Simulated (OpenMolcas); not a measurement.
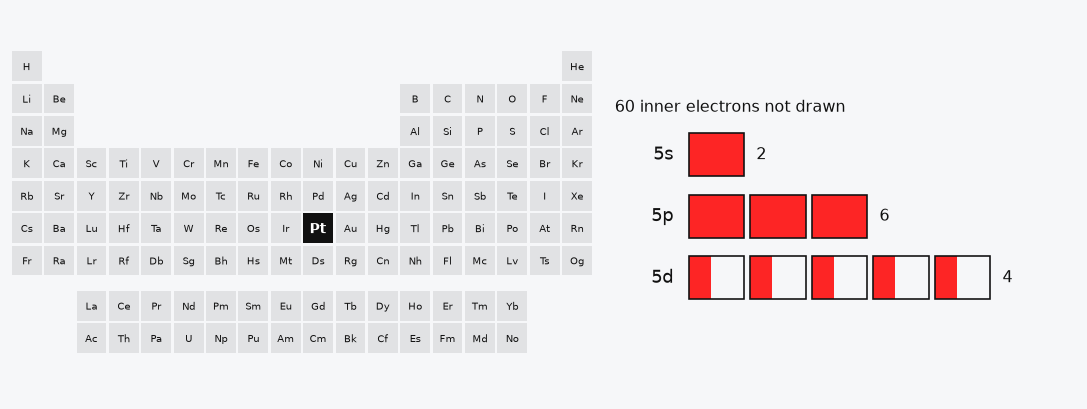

Left, the place of platinum in the periodic table; right, the outer shells of the leading configuration of the lowest level: a box for each of the 2l + 1 orbitals, shaded by the share of the shell that is filled, with the electron count at the right.

# Multiconfigurational calculation: Pt⁶⁺ (part 1 of 2)

- system: Pt⁶⁺.
- method: state-averaged CASSCF, active space 4 electrons in the shell 5d, basis ANO-RCC-MB, DKH2 scalar Hamiltonian, spin-orbit coupling by RASSI with atomic mean-field integrals (OpenMolcas)

Results in brief:

```tsv
quantity	value
outcome	converged
lowest level	5d⁴ ⁵D₀
first excited level	5d⁴ ⁵D₁, 3,720 cm⁻¹
energy of the lowest spin-free term	−18386.78005 hartree
energy of the lowest spin-orbit level	−18386.83528 hartree
largest spread among components of a term	0.0 cm⁻¹
hardware	1 CPU thread, shared host
wall time	17 s
```

Notes:

Without dynamic correlation the splittings between terms come out too large, often by 20 to 50 %. To bear in mind: small basis contracted for the neutral atom, rough for a high charge; only configurations of the active space are included.

Input file:
```
&GATEWAY
Coord
1

Pt 0.0 0.0 0.0
Basis=ANO-RCC-MB
Group=XYZ
NoMove
AngMom=0.0 0.0 0.0
AMFI
&SEWARD
&RASSCF
FileOrb=start.orb
Symmetry=1
Spin=5
nActEl=4 0 0
Inactive=15 19
Ras2=5 0
CIRoot=5 5 1
SDav=5
CIMx=300
Iter=120 100
PrWF=0.3
OrbListing=Nothing
MaxOrb=0
Atom
>>> COPY $Project.JobIph JOB001
&RASSCF
FileOrb=start.orb
Symmetry=1
Spin=3
nActEl=4 0 0
Inactive=15 19
Ras2=5 0
CIRoot=45 45 1
SDav=45
CIMx=300
Iter=120 100
PrWF=0.3
OrbListing=Nothing
MaxOrb=0
Atom
>>> COPY $Project.JobIph JOB002
&RASSCF
FileOrb=start.orb
Symmetry=1
Spin=1
nActEl=4 0 0
Inactive=15 19
Ras2=5 0
CIRoot=50 50 1
SDav=50
CIMx=300
Iter=120 100
PrWF=0.3
OrbListing=Nothing
MaxOrb=0
Atom
>>> COPY $Project.JobIph JOB003
&RASSI
NrOfJobIphs=3 5 45 50
1 2 3 4 5
1 2 3 4 5 6 7 8 9 10 11 12 13 14 15 16 17 18 19 20 21 22 23 24 25 26 27
28 29 30 31 32 33 34 35 36 37 38 39 40 41 42 43 44 45
1 2 3 4 5 6 7 8 9 10 11 12 13 14 15 16 17 18 19 20 21 22 23 24 25 26 27
28 29 30 31 32 33 34 35 36 37 38 39 40 41 42 43 44 45 46 47 48 49 50
IphNames
JOB001
JOB002
JOB003
EJob
SpinOrbit
DIPRint=1.0
SOCoupling=1000.0
Subsets=2
MEES
Property=10
'ANGMOM' 1 'ANGMOM' 2 'ANGMOM' 3 'MLTPL  1' 1 'MLTPL  1' 2 'MLTPL  1' 3
'AMFI' 1 'AMFI' 2 'AMFI' 3 'MLTPL  2' 6
SOProperty=3
'ANGMOM' 1 'ANGMOM' 2 'ANGMOM' 3
```

The file start.orb holds starting orbitals from an earlier step. A driver script formed the levels outside the program, from RASSI's spin-orbit matrix and the active-space energies, averaged over the components of each term or state.

Log (extracts):
```
--- SEWARD ---
Basis set label: PT.ANO-RCC...6S5P3D1F.

      Electronic valence basis set:
      ------------------
      Associated Effective Charge  78.000000 au
      Associated Actual Charge     78.000000 au
      Nuclear Model: Point charge

      Shell  nPrim  nBasis  Cartesian Spherical Contaminant
         s      24       6        X
         p      21       5        X
         d      15       3                 X
         f      11       1                 X
                  Relativistic Douglas-Kroll-Hess integrals:
                    - DKH order of Hamiltonian: 2
                    - DKH order of Properties : 0
                  Atomic mean-field integrals
--- RASSCF ---
Wave function specifications:
      -----------------------------

      Number of closed shell electrons          68
      Number of electrons in active shells       4
      Max number of holes in RAS1 space          0
      Max nr of electrons in RAS3 space          0
      Number of inactive orbitals               34
      Number of active orbitals                  5
      Number of secondary orbitals               4
      Spin quantum number                      2.0
      State symmetry                             1
Orbital specifications:
      -----------------------

      Symmetry species                           1   2
                                                ag  au
      Frozen orbitals                            0   0
      Inactive orbitals                         15  19
      Active orbitals                            5   0
      RAS1 orbitals                              0   0
      RAS2 orbitals                              5   0
      RAS3 orbitals                              0   0
      Secondary orbitals                         1   3
      Deleted orbitals                           0   0
      Number of basis functions                 21  22
      Number of CSFs                             5
      Number of root(s) required                 5
      Iter CI   SX   CI       RASSCF       Energy    max ROT     max BLB   max BLB  Level Ln srch  Step   QN
          iter iter root      energy       change     param      element    value   shift minimum  type update
 Nr of preliminary CI iterations:   1
      Total energies have been shifted. Add               -18000.00 au
        1   1    4    0  -386.65014579    0.00E+00   6.55E-02   17  20 2  5.55E-01*  0.00   0.00    SX    NO
        2   1    4    0  -386.77919578   -1.29E-01* -5.38E-03   17  20 2  4.42E-02*  0.00   0.00    SX    NO
        3   1    3    0  -386.78004707   -8.51E-04* -3.87E-04   17  20 2  3.17E-03*  0.00   0.00    SX    NO
        4   1    3    0  -386.78005170   -4.63E-06*  2.85E-05   17  20 2  2.34E-04*  0.00   0.00    SX    NO
        5   1    3    0  -386.78005172   -2.57E-08* -2.29E-06   17  20 2  1.74E-05   0.00   1.08    QN   YES
        6   1    1    0  -386.78005172   -1.67E-10  -4.19E-12   15  21 1  3.25E-08   0.00   1.00    QN   YES
      Convergence after  6 iterations
        7   1    1    0  -386.78005172    1.09E-11  -4.19E-12   15  21 1  3.25E-08   0.00   1.00    QN   YES
      Natural orbitals and occupation numbers for root  1
      sym 1:   0.000000   1.000000   1.000000   1.000000   1.000000
      Natural orbitals and occupation numbers for root  2
      sym 1:   1.000000   1.000000  -0.000000   1.000000   1.000000
      Natural orbitals and occupation numbers for root  3
      sym 1:   1.000000   0.000000   1.000000   1.000000   1.000000
::    RASSCF root number  1 Total energy: -18386.78005172
::    RASSCF root number  2 Total energy: -18386.78005172
::    RASSCF root number  3 Total energy: -18386.78005172
::    RASSCF root number  4 Total energy: -18386.78005172
::    RASSCF root number  5 Total energy: -18386.78005172
--- RASSCF ---
Wave function specifications:
      -----------------------------

      Number of closed shell electrons          68
      Number of electrons in active shells       4
      Max number of holes in RAS1 space          0
      Max nr of electrons in RAS3 space          0
      Number of inactive orbitals               34
      Number of active orbitals                  5
      Number of secondary orbitals               4
      Spin quantum number                      1.0
      State symmetry                             1
Orbital specifications:
      -----------------------

      Symmetry species                           1   2
                                                ag  au
      Frozen orbitals                            0   0
      Inactive orbitals                         15  19
      Active orbitals                            5   0
      RAS1 orbitals                              0   0
      RAS2 orbitals                              5   0
      RAS3 orbitals                              0   0
      Secondary orbitals                         1   3
      Deleted orbitals                           0   0
      Number of basis functions                 21  22
      Number of CSFs                            45
      Number of root(s) required                45
      Iter CI   SX   CI       RASSCF       Energy    max ROT     max BLB   max BLB  Level Ln srch  Step   QN
          iter iter root      energy       change     param      element    value   shift minimum  type update
 Nr of preliminary CI iterations:   1
      Total energies have been shifted. Add               -18000.00 au
        1   1    2    0  -386.67006970    0.00E+00   2.89E-04   10  17 1 -4.68E-03*  0.00   0.00    SX    NO
        2   1    2    0  -386.67007663   -6.94E-06* -8.67E-06   10  17 1 -8.74E-05   0.00   0.00    SX    NO
        3   1    2    0  -386.67007664   -5.30E-09   7.42E-07   19  20 2  6.09E-06   0.00   0.00    SX    NO
        4   1    2    0  -386.67007664   -2.55E-11  -5.73E-08   19  20 2  4.70E-07   0.00   0.00    SX    NO
      Convergence after  4 iterations
        5   1    2    0  -386.67007664    7.28E-12  -5.73E-08   19  20 2  3.54E-08   0.00   0.00    SX    NO
      Natural orbitals and occupation numbers for root  1
      sym 1:   0.473911   1.082450   0.590284   0.994584   0.858771
      Natural orbitals and occupation numbers for root  2
      sym 1:   1.119866   0.681617   0.486885   0.969327   0.742304
      Natural orbitals and occupation numbers for root  3
      sym 1:   1.159927   0.913002   0.530982   0.784466   0.611624
::    RASSCF root number  1 Total energy: -18386.70755834
::    RASSCF root number  2 Total energy: -18386.70755834
::    RASSCF root number  3 Total energy: -18386.70755834
::    RASSCF root number  4 Total energy: -18386.70755834
::    RASSCF root number  5 Total energy: -18386.70755834
::    RASSCF root number  6 Total energy: -18386.70755834
::    RASSCF root number  7 Total energy: -18386.70755834
::    RASSCF root number  8 Total energy: -18386.70755834
::    RASSCF root number  9 Total energy: -18386.70755834
::    RASSCF root number 10 Total energy: -18386.70755834
::    RASSCF root number 11 Total energy: -18386.70755834
::    RASSCF root number 12 Total energy: -18386.69848156
::    RASSCF root number 13 Total energy: -18386.69848156
::    RASSCF root number 14 Total energy: -18386.69848156
::    RASSCF root number 15 Total energy: -18386.69668538
::    RASSCF root number 16 Total energy: -18386.69668538
::    RASSCF root number 17 Total energy: -18386.69668538
::    RASSCF root number 18 Total energy: -18386.69668538
::    RASSCF root number 19 Total energy: -18386.69668538
::    RASSCF root number 20 Total energy: -18386.69668538
::    RASSCF root number 21 Total energy: -18386.69668538
::    RASSCF root number 22 Total energy: -18386.68941503
::    RASSCF root number 23 Total energy: -18386.68941503
::    RASSCF root number 24 Total energy: -18386.68941503
::    RASSCF root number 25 Total energy: -18386.68941503
::    RASSCF root number 26 Total energy: -18386.68941503
::    RASSCF root number 27 Total energy: -18386.68941503
::    RASSCF root number 28 Total energy: -18386.68941503
::    RASSCF root number 29 Total energy: -18386.68941503
::    RASSCF root number 30 Total energy: -18386.68941503
--- RASSCF ---
Wave function specifications:
      -----------------------------

      Number of closed shell electrons          68
      Number of electrons in active shells       4
      Max number of holes in RAS1 space          0
      Max nr of electrons in RAS3 space          0
      Number of inactive orbitals               34
      Number of active orbitals                  5
      Number of secondary orbitals               4
      Spin quantum number                      0.0
      State symmetry                             1
Orbital specifications:
      -----------------------

      Symmetry species                           1   2
                                                ag  au
      Frozen orbitals                            0   0
      Inactive orbitals                         15  19
      Active orbitals                            5   0
      RAS1 orbitals                              0   0
      RAS2 orbitals                              5   0
      RAS3 orbitals                              0   0
      Secondary orbitals                         1   3
      Deleted orbitals                           0   0
      Number of basis functions                 21  22
      Number of CSFs                            50
      Number of root(s) required                50
      Iter CI   SX   CI       RASSCF       Energy    max ROT     max BLB   max BLB  Level Ln srch  Step   QN
          iter iter root      energy       change     param      element    value   shift minimum  type update
 Nr of preliminary CI iterations:   1
      Total energies have been shifted. Add               -18000.00 au
        1   1    2    0  -386.61509257    0.00E+00  -1.13E-04   12  18 1 -1.84E-03*  0.00   0.00    SX    NO
        2   1    2    0  -386.61509431   -1.74E-06*  4.35E-06    7  20 2 -4.11E-05   0.00   0.00    SX    NO
        3   1    2    0  -386.61509431   -1.36E-09   3.74E-07   19  20 2  3.06E-06   0.00   0.00    SX    NO
        4   1    2    0  -386.61509431   -2.18E-11  -2.89E-08   19  20 2  2.37E-07   0.00   0.00    SX    NO
      Convergence after  4 iterations
        5   1    2    0  -386.61509431    3.64E-12  -2.89E-08   19  20 2  1.79E-08   0.00   0.00    SX    NO
      Natural orbitals and occupation numbers for root  1
      sym 1:   0.697838   0.477433   0.559665   1.119234   1.145830
      Natural orbitals and occupation numbers for root  2
      sym 1:   0.281785   0.939538   0.997004   1.111556   0.670116
      Natural orbitals and occupation numbers for root  3
      sym 1:   0.481140   0.426578   0.921092   0.969523   1.201666
::    RASSCF root number  1 Total energy: -18386.67131344
::    RASSCF root number  2 Total energy: -18386.67131344
::    RASSCF root number  3 Total energy: -18386.67131344
::    RASSCF root number  4 Total energy: -18386.67131344
::    RASSCF root number  5 Total energy: -18386.67131344
::    RASSCF root number  6 Total energy: -18386.67131344
::    RASSCF root number  7 Total energy: -18386.67131344
::    RASSCF root number  8 Total energy: -18386.67131344
::    RASSCF root number  9 Total energy: -18386.67131344
::    RASSCF root number 10 Total energy: -18386.67131344
::    RASSCF root number 11 Total energy: -18386.67131344
::    RASSCF root number 12 Total energy: -18386.67131344
::    RASSCF root number 13 Total energy: -18386.67131344
::    RASSCF root number 14 Total energy: -18386.66472158
::    RASSCF root number 15 Total energy: -18386.66472158
::    RASSCF root number 16 Total energy: -18386.66472158
::    RASSCF root number 17 Total energy: -18386.66472158
::    RASSCF root number 18 Total energy: -18386.66472158
::    RASSCF root number 19 Total energy: -18386.66472158
::    RASSCF root number 20 Total energy: -18386.66472158
::    RASSCF root number 21 Total energy: -18386.66472158
::    RASSCF root number 22 Total energy: -18386.66472158
::    RASSCF root number 23 Total energy: -18386.64595023
::    RASSCF root number 24 Total energy: -18386.63788971
::    RASSCF root number 25 Total energy: -18386.63788971
::    RASSCF root number 26 Total energy: -18386.63788971
::    RASSCF root number 27 Total energy: -18386.63788971
::    RASSCF root number 28 Total energy: -18386.63788971
::    RASSCF root number 29 Total energy: -18386.61688674
::    RASSCF root number 30 Total energy: -18386.61688674
```

(Continued in part 2.)
